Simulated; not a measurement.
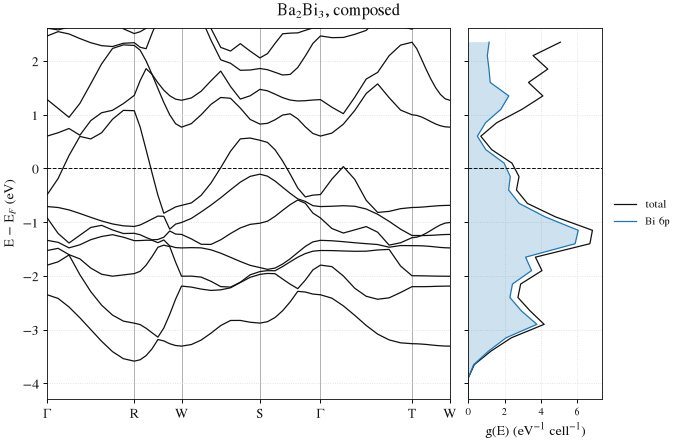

Band structure and density of states. Energies are counted from the Fermi level. The path runs straight from each named point to the next. The partial curves are projected on Löwdin-orthogonalised atomic shells; they sum to less than the total at higher energies, where shells without a projector contribute.

System: Ba₂Bi₃, space group Immm (No. 71), 5 atoms in the cell, a database entry, rescaled.

```yaml
crystal:
  lattice:
    - [-2.43086, 4.03025, 5.03566]
    - [4.86172, 0.00000, 0.00000]
    - [2.43086, 4.03025, -5.03566]
  atoms:
    - { symbol: Bi, position: [0.00000, 0.00000, 0.00000] }
    - { symbol: Bi, position: [0.70320, 0.50000, 0.70320] }
    - { symbol: Bi, position: [0.29680, 0.50000, 0.29680] }
    - { symbol: Ba, position: [0.72450, 0.22450, 0.27550] }
    - { symbol: Ba, position: [0.27550, 0.77550, 0.72450] }
```

Computed with an electronic-structure code: DFT with a composed functional (RPBE exchange, LYP correlation), PAW plane waves, no spin polarisation, 6×8×6 k mesh, Fermi-Dirac smearing of 0.1 eV.

### Metal, semiconductor or insulator?

A metal: 1 band crosses the Fermi level along this path.

### Where is the tallest peak in the window, and which states make it?

The tallest peak in the window is at −1.2 eV; by projected weight it is Bi 6p almost alone.

### Which states dominate at the Fermi level?

By projected weight, the states within 0.3 eV of the Fermi level are Bi 6p almost alone.

### What is the density of states at the Fermi level?

The density of states at the Fermi level is about 2.6 per eV and cell (mean within 0.25 eV), or 0.52 per atom.

### Which levels at S lie nearest to the Fermi level?

At S the nearest levels lie 0.11 eV below and 0.53 eV above the Fermi level.

Spin-orbit coupling is left out, which matters for Bi.

The run behind this (5 atoms in its input) took 1.7 min (wall time) on one thread (processor not recorded). The program was a development build.
